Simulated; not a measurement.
# How the magnetic order of BaFeO₃ melts

BaFeO₃ (space group Pm3̄m, No. 221); a = 4.020 Å. Classical Heisenberg spins (512 of them), simulated by Monte Carlo with exchange couplings computed with PBEsol with a Hubbard term (U − J = 4.5 eV on Fe, a chosen value on which the result depends).

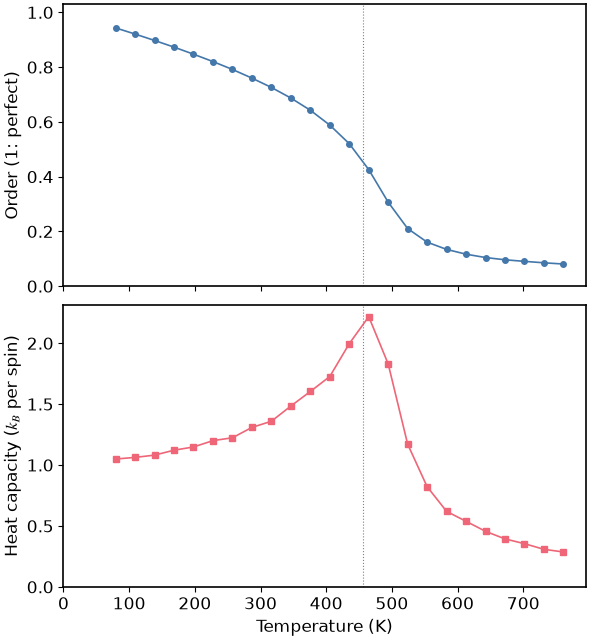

The heat capacity peaks near 456 K, where the ferromagnetic order breaks down; the grid of temperatures makes this uncertain by some 30 K. Mean-field theory with the same couplings puts the transition at 689 K, about 50 % higher, because it leaves out the fluctuations of neighbouring spins. Couplings and temperature belong to the order that was computed; the real material may order differently. Above the peak a little order remains because the simulated piece of crystal is finite, and the scatter of the points is statistical. Towards low temperature the heat capacity tends to one k_B per spin, not to zero: the spins are classical vectors.

Measured cost: 34 s on 8 threads of Intel Xeon at 2.70GHz, shared host (SCF, exchange couplings and bands, from a saved state, PBEsol+U, spin-polarised, BaFeO3, 5 atoms, k-mesh 8×8×8, cutoff 420 eV). The earlier runs whose files it reads are not counted.
